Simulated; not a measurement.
# Bands of MgBr₂ along high-symmetry lines

A single layer of MgBr₂ with a hexagonal cell, 3.0 Å from its lowest to its highest nuclei, a = 3.884 Å in the plane. The plot shows bands computed with PBE (a plane-wave cutoff of 420 eV and 7 × 7 × 1 k-points). Zero is the top of the valence band.

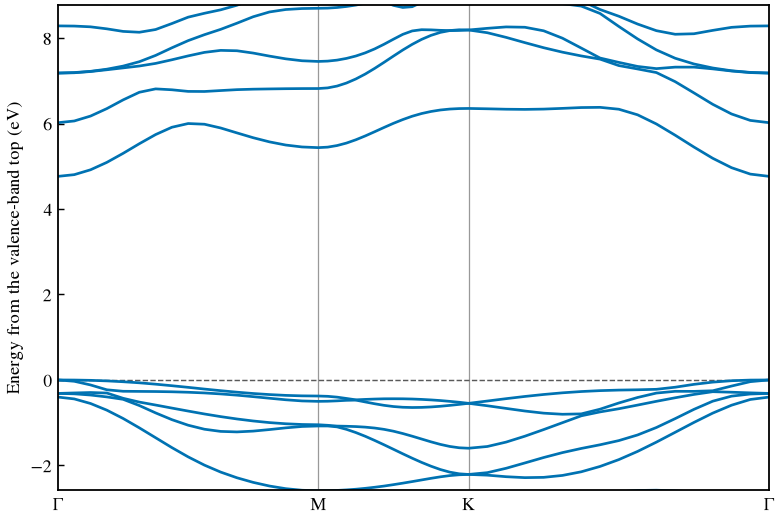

## Exercises

1. Where on the path does the valence band peak?
2. Where does the lowest empty state lie?
3. Is the gap on this path direct, and how large is it?

## Answers

1. At Γ.
2. At Γ.
3. Direct, 4.76 eV.

Gaps from PBE tend to fall short of measured ones, often by a third or more. Spin–orbit coupling isn't included.

Measured cost: 1.5 s on 4 threads of Arm Neoverse V2, shared host (SCF and bands, PBE, MgBr2, 3 atoms, k-mesh 7×7×1, cutoff 420 eV).
